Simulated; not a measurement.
# Charge state +1 of Mg_i (void) in GaN (F-43m), part 2 of 2

Wanted: the geometry of Mg_i (void) at charge +1 in GaN (F-43m), and the states that it brings. We take a cell of 54 host atoms with 1 Mg put in.

Plane-wave PAW DFT, r2SCAN; relaxation and single points of a defect supercell at fixed charge in a uniform background.

So far: Starting point; Relaxation, r2SCAN.

### 2. Relaxation, r2SCAN (continued)

Level of this step: plane-wave PAW DFT, r2SCAN; relaxation of all atoms of a defect supercell at fixed charge in a uniform background; PAW set soft_1.

The steps of the relaxation:

```csv
step,energy less that of the first step (eV),largest force component (eV/Å)
1,0.0000,7.5187
2,-6.2219,2.9461
3,-7.4656,0.1960
4,-7.4821,0.0339
5,-7.4823,0.0031
```

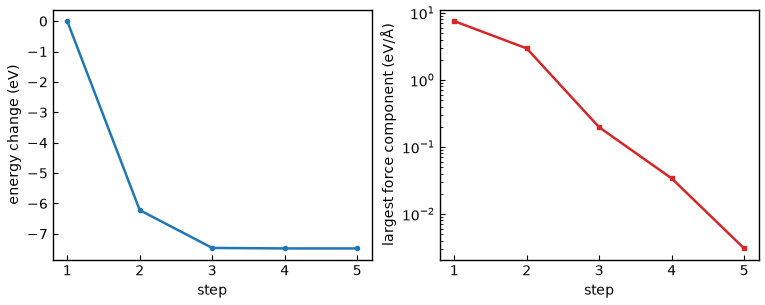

Energy and largest force along the relaxation.

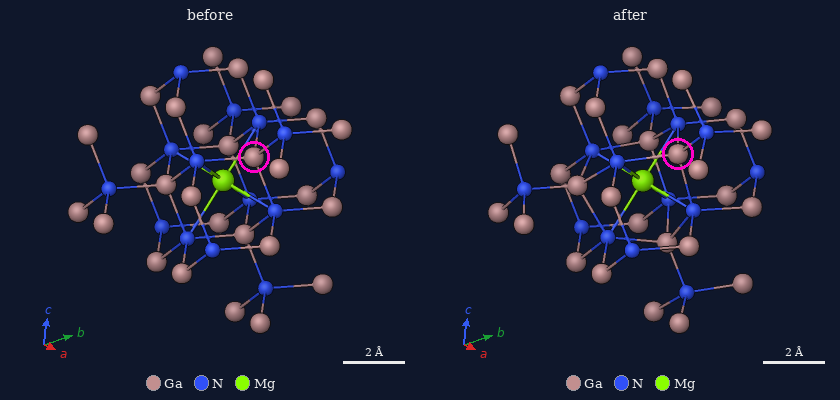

Before and after: the atoms that start within 5 Å of the centre. Ga25, which moves most, is ringed if it is among them.

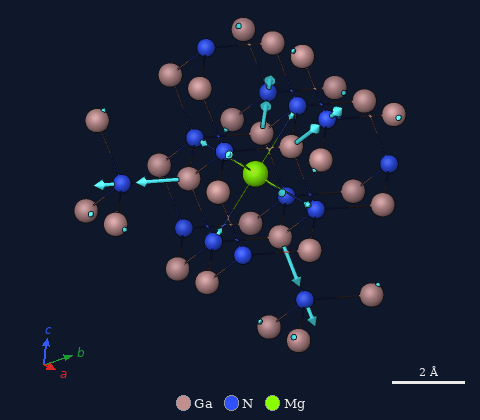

Displacements in the relaxation from the typed sites near the centre, exaggerated, the mean shift taken out; the longest in the cell stands for 0.29 Å.

The atoms that moved most (Å, from the sites as typed, ahead of the random displacement, the mean shift of all atoms taken out):

```csv
atom,dx,dy,dz,length
Ga25,0.165,0.165,0.165,0.286
Ga19,-0.165,0.164,-0.165,0.285
Ga29,-0.165,-0.165,0.164,0.285
Ga7,0.164,-0.165,-0.165,0.285
N26,0.082,0.082,0.082,0.143
N28,-0.081,-0.081,0.081,0.141
N32,-0.081,0.081,-0.081,0.141
N44,0.081,-0.081,-0.081,0.141
```

The largest force component ends at 0.0031 eV/Å, within the tolerance of 0.02 eV/Å. The energy fell by 7.48 eV, counted from the randomly displaced start.

Neighbours of Mg55 at the end:

```csv
atom,distance (Å)
N20,2.189
N30,2.189
N8,2.189
N2,2.191
N24,2.191
N12,2.191
Ga19,2.233
Ga29,2.233
Ga7,2.233
Ga25,2.233
```

### 3. Levels and charges at this geometry

This run also reports how far each state near the gap is spread, and the spin density at the nuclei.

File qp1_M1.point/input.yaml:

```yaml
crystal:
  checkpoint: "../qp1_M1.relax.run"
  host: checkpoint
total_charge: 1
basis:
  ecutwfc: 500
  xc_grid: 2
hamiltonian:
  xc: r2scan
  pseudopotentials: { kind: paw, paw: { folder: soft_1 } }
kpoints:
  mp_grid: { grid: [2, 2, 2], shift: [0.5, 0.5, 0.5] }
magnetization:
  spin_polarized: true
  initial_magnetization: 1
  spin_locking: { lock_magnetization: hard }
scf:
  occupations: { method: fixed }
  max_iter: 100
output:
  forces: true
  eigenvalues: true
  charged_corrections:
    epsilon: 6.0
    static_epsilon: 10.56
    defect_position: [0.25, 0.25, 0.916667]
  eigenstates: { localisation: true }
  populations: true
  efg: {}
checkpoint:
  read: "../qp1_M1.relax.run"
  write: "../qp1_M1.point.run"
  compress: false
  write_wavefunctions: false
  write_every: 100000
```

Launch:

```console
$ dft run input.yaml --threads 4 --pin off --max-ram 15073MiB --backend cpu --events-out ev --progress --plain --runs-dir out
```

Numbers of over 12 decimals in the logs are rounded to 6 here.

What it wrote:

```text
[...]
Warning: at least one further symmetry operation maps every atom of the structure, as the run holds it, onto an atom to within 2.59e-5 (fractional), and is not used: no operation is sought that the atoms, as the run holds them, miss by more than 2.00e-5, [...]
[...]
crystal.checkpoint: the structure is that of <dir>, a `relax` run, at its step 5: its result, under r2scan at a charge of 1 e; 55 atoms read, 0 with a starting moment; crystal.structure_sha256 for this input is
[...]
Crystal: 55 atoms, lattice volume = 614.353 Å³
Basis set: ecut = 500 eV, 15593 PW (Γ), exchange–correlation on 144×144×144 points (8 copies of the dense FFT grid, shifted against one another)
Bands: 303, of which v1, the nominal top of the filled ones, is band 248 counted from 1 (247 counted from 0)
Symmetry: 1 space group operations
[...]
k-points: 4 of 8 (time reversal used)
[...]
Stability of the state it starts from, as read at its close in the collinear treatment: not read, because the mixer in use, unlike msr1, does not test its closes by its own steps (another_mixer); its run was given moments
Starting moments: Σ|m| = 1 μB on 55 of 55 sites; this step starts from the density that it was given
[...]
SCF iter   1: F=—  HF=-114693.747044 eV  |F-HF|=—  |Δ(HF+E_count)|=         —  Δρ=4.08e-7 (↑4.06e-7 ↓4.08e-7)  dr2=3.12e-9  dr2_τ=1.61e-11  dr2_m=6.28e-12  M=1.000 μB ∫|m|=1.093 μB  β_m=1.20  ethr=2.00e-12  ⟨swp⟩=3.0  Hψ=5974  notcnv=0
[...]
SCF iter   2: F=-114693.747044 eV  HF=-114693.747044 eV  |F-HF|=2.24e-9  |Δ(HF+E_count)|=   2.27e-9  Δρ=3.08e-7 (↑3.07e-7 ↓3.08e-7)  dr2=1.88e-9  dr2_τ=9.63e-12  dr2_m=2.86e-13  M=1.000 μB ∫|m|=1.093 μB  ethr=1.00e-12  ⟨swp⟩=2.0  Hψ=4436  notcnv=0
SCF 1 converged in 2 iterations: F = -114693.747044 eV  dr2 = 1.88e-9
[...]
this state was not tested for a lower state beside it, because the mixer in use, unlike msr1, does not test its closes by its own steps (another_mixer; see scf.mixing.algorithm and scf.lower_state_search)
SCF converged after 2 iterations
Magnetization: 1.0000 μB (248.0000 up, 247.0000 down)
Absolute magnetization: 1.0494 μB (∫|ρ↑−ρ↓|, with the PAW one-centre terms)
[...]
Per-site moments (μB) at R_I (Å): [(0.00224838, 0.799625), (0.022851, 0.819833), (0.0019373, 0.799723), [... 52 left out ...]
Free energy (F): -114693.747044 eV
[...]
Internal energy: -114693.747044 eV  (E = F + TS)
E sigma→0 (E₀):  -114693.747044 eV
Fermi energy:    12.906875 (↑ 13.355950, ↓ 9.667922) eV
[...]
--- Forces (eV/Å), atoms counted from 1 ---
  atom   1  Ga     0.00042469     0.00009694    -0.00016804
  atom   2  N      0.00092860     0.00011681     0.00036633
  [... 4 atoms left out ...]
  atom   7  Ga     0.00140257    -0.00085138    -0.00155569
  atom   8  N      0.00160087     0.00033457     0.00062612
  [... 3 atoms left out ...]
  atom  12  N      0.00047792    -0.00070661     0.00066189
  [... 7 atoms left out ...]
  atom  20  N      0.00093733     0.00182706     0.00095035
  [... 3 atoms left out ...]
  atom  24  N      0.00084776     0.00006374     0.00101833
  atom  25  Ga    -0.00191083    -0.00175615    -0.00154693
  [... 3 atoms left out ...]
  atom  29  Ga    -0.00099690    -0.00097176     0.00201216
  atom  30  N      0.00052220     0.00020763     0.00237601
  [... 24 atoms left out ...]
  atom  55  Mg     0.00070978    -0.00122250     0.00120004
  max |Σ_I F_I| component: 3.43e-3 eV/Å
--- PAW observables at the nuclei: V_zz in 10²¹ V/m², potentials from the cell's mean, atoms counted from 1 ---
  [... 2 lines on atoms farther from the defect left out ...]
  atom   2  N  V_zz =    +1.826796   η = 0.1496   by run symmetry: allowed
            electrostatic potential = -517.966770 V   contact ρ = 1413.401801 e/Å³   contact ρ_s (e/Å³): all electrons +0.959112, valence +0.938441
  [... 8 lines on atoms farther from the defect left out ...]
  atom   7  Ga V_zz =   -13.872844   η = 0.0055   by run symmetry: allowed
[...]
atom   8  N  V_zz =    +1.907825   η = 0.1715   by run symmetry: allowed
[...]
atom  12  N  V_zz =    +1.826633   η = 0.1503   by run symmetry: allowed
[...]
atom  20  N  V_zz =    +1.907965   η = 0.1714   by run symmetry: allowed
[...]
atom  24  N  V_zz =    +1.826968   η = 0.1495   by run symmetry: allowed
[...]
atom  25  Ga V_zz =   -13.733186   η = 0.0003   by run symmetry: allowed
[...]
atom  29  Ga V_zz =   -13.873257   η = 0.0059   by run symmetry: allowed
[...]
atom  30  N  V_zz =    +1.907734   η = 0.1720   by run symmetry: allowed
[...]
atom  55  Mg V_zz =    +0.023772   η = 0.0440   by run symmetry: allowed
[...]
--- Charged-cell corrections in eV (Makov–Payne, q = +1.000 e, ε = 6.000 of the electrons, 10.560 with the ions) ---
[...]
E_corr1          = +0.407697  (monopole, q²α_M/2εL)
  F Makov-Payne    = n/a  (the rows are of the electrons' constant alone; dft place-levels tells what screens the charge)
[...]
--- Band table (eV; the first three rows and the last of 8) ---
[...]
[... further k-points left out ...]
--- Löwdin populations: 55 sites ---
  site symbol       q [e]    m [muB]
     0     Ga     12.1681     0.0125
     1      N      5.8670     0.0271
  [... 4 atoms left out ...]
     6     Ga     12.3022     0.0282
     7      N      5.8670     0.0271
  [... 3 atoms left out ...]
    11      N      5.8669     0.0271
  [... 7 atoms left out ...]
    19      N      5.8670     0.0270
  [... 3 atoms left out ...]
    23      N      5.8670     0.0271
    24     Ga     12.3033     0.0294
  [... 3 atoms left out ...]
    28     Ga     12.3021     0.0282
    29      N      5.8670     0.0271
  [... 24 atoms left out ...]
    54     Mg      8.2453     0.0033
  spilling = 0.001799 (of n_electrons = 495.000000)
```

The job ended after 73 s (4 threads of AMD EPYC 7R13 (Zen 3), shared host; peak memory 5 GiB).

States next to the filling edge at the first k-point, on the run's own zero (eigenstates.tsv). The participation number counts the atoms that a state is spread over, of 55; bands count from 0.

```csv
spin,band,energy (eV),occupation,participation,largest share on,share
down,241,8.970,1.00,26.4,N52,0.08
down,242,8.991,1.00,30.4,N10,0.05
down,243,9.195,1.00,35.5,N46,0.04
down,244,9.195,1.00,35.5,N34,0.04
down,245,9.668,1.00,32.2,N52,0.05
down,246,9.668,1.00,32.2,N52,0.05
down,247,12.458,0.00,52.1,Ga7,0.03
down,248,14.081,0.00,42.7,Ga29,0.05
down,249,14.094,0.00,43.2,Ga7,0.05
down,250,14.094,0.00,43.2,Ga29,0.05
down,251,14.463,0.00,49.1,Ga27,0.03
up,242,8.955,1.00,30.2,N10,0.05
up,243,9.157,1.00,35.2,N46,0.04
up,244,9.157,1.00,35.2,N34,0.04
up,245,9.629,1.00,31.9,N52,0.05
up,246,9.629,1.00,31.9,N52,0.05
up,247,12.373,1.00,51.5,Ga7,0.03
up,248,13.994,0.00,41.7,Ga29,0.05
up,249,14.014,0.00,42.4,Ga7,0.05
up,250,14.014,0.00,42.4,Ga29,0.05
up,251,14.409,0.00,48.9,Ga27,0.03
up,252,14.525,0.00,33.1,Ga29,0.08
```

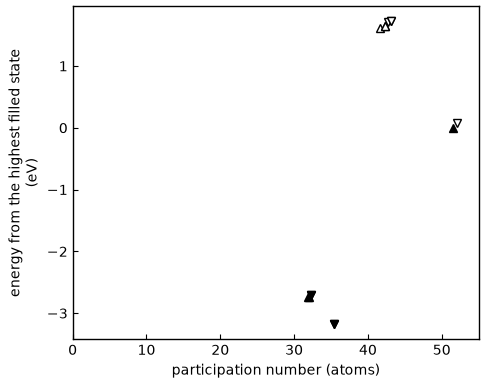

States next to the filling edge at the first k-point: energy against spread. Filled marks are occupied, open marks empty; triangles up and down are the spins.

Valence electrons by atom (Löwdin), nearest atoms first, with the excess over far atoms of the same element, which can also hold differences between inequivalent host sites (the log counts sites from 0):

```csv
atom,distance from the centre (Å),electrons,excess
Mg55,0.01,8.245,-
N8,2.18,5.867,0.068
N30,2.19,5.867,0.068
N20,2.19,5.867,0.068
N12,2.19,5.867,0.068
N2,2.19,5.867,0.068
N24,2.20,5.867,0.068
Ga25,2.23,12.303,0.153
```

The atoms' spheres hold 0.60 of the 1 μB, none over 0.03 μB.

Isotropic hyperfine couplings from the contact spin densities (Fermi contact term with core polarisation, no dipolar part), the largest:

```csv
atom,isotope,distance from the centre (Å),contact spin density (e/Å³),A (MHz)
Ga25,69Ga,2.23,2.56,407.6
Ga29,69Ga,2.24,2.43,387.6
Ga7,69Ga,2.23,2.43,387.5
Ga19,69Ga,2.24,2.43,387.3
Ga11,69Ga,3.73,0.749,119.3
Ga1,69Ga,3.74,0.748,119.3
Ga23,69Ga,3.74,0.748,119.3
Ga9,69Ga,3.72,0.708,112.9
Ga35,69Ga,3.73,0.708,112.9
Ga13,69Ga,3.72,0.708,112.9
```

From the caveats of place-levels on the r2SCAN run of this state at a 2×2×2 shifted mesh, each cut to its opening words:

- charge +1 (1 μB): it parts from the run at its places by a charge that spreads by about 2.6 Å along one vector (1.3 Å or more is wide), by its potential at epsilon 6, taken for [...]
- charge +1 (1 μB): a band-filling correction moves a carrier to the host's band edge, which changes its energy by -0.642 eV
- charge +1 (1 μB): its alignment with the host at atomic sites is doubtful: the mean over the far sites moves by -0.1792 eV from their farther parts to their nearer, more than [...]
- charge +1 (1 μB): flagged: stability check not made

### 4. Outcome

```yaml
charge: +1
total_moment: 1.00 μB, locked in the input
energy_gained_in_the_first_finished_relaxation_of_this_state_as_set_up: 7.48 eV, from the start as set up
largest_displacement_from_the_places_given_at_the_start: 0.29 Å
neighbours_of_mg55: N 2.19, N 2.19, N 2.19, N 2.19, N 2.19, N 2.19, Ga 2.23, Ga 2.23, Ga 2.23, Ga 2.23 Å
states_at_the_filling_edge: highest filled above lowest empty
```

What this shows: At charge +1 the cell relaxes by 7.48 eV from its start (a figure that depends in part on that start) in its first finished relaxation; after the last one (r2SCAN) atoms stand up to 0.29 Å from the places given at the start. place-levels (r2SCAN) holds charge +1 at 1 μB, and puts (+2/+1) at 2.20 eV (with band filling) (no change of the lowest state) and (+1/0) at 2.17 eV (with band filling) (no change of the lowest state) above the valence top, with a gap of 2.17 eV. The energy fell by 7.482 eV from the randomly displaced start; against the sites as typed, Ga25 ends farthest off, by 0.29 Å, once the mean shift is taken out. Against a neutral run at the same places, place-levels reads the difference in charge as wide (2.63 Å where it is widest against the cell, wide from 1.35 Å); the carrier so read can be that of either run. Under r2SCAN at a 2×2×2 shifted mesh, the highest filled level lies above the lowest empty one, over k-points or spin channels, which fixed occupations don't describe. Under r2SCAN at a 2×2×2 shifted mesh, the place-levels run that reads this state adds a band-filling term of -0.64 eV, which it does where it finds carriers beyond a band edge of the host. Under r2SCAN the spin or a carrier reads as spread out; as far as it is, those hyperfine couplings shrink as the cell grows and aren't those of a centre alone. What this leaves open: r2SCAN makes the gap too small and tends to spread out bound carriers.

[Logs are printed without paths, hosts, clocks, repeated set-up lines and the standing remarks that a program may print on its own settings, such as how far it seeks lower states.]

[Hosts, paths, dates, database ids (printed as entryN), source tags and the programs' standing remarks are cut or masked in the printed files.]

[A defect's name tells the site on which it was built; relaxed atoms can leave that site.]

[For some hosts the program warned that the k-mesh of the response run may be too coarse for force constants and the static dielectric constant; such warnings are not shown here.]
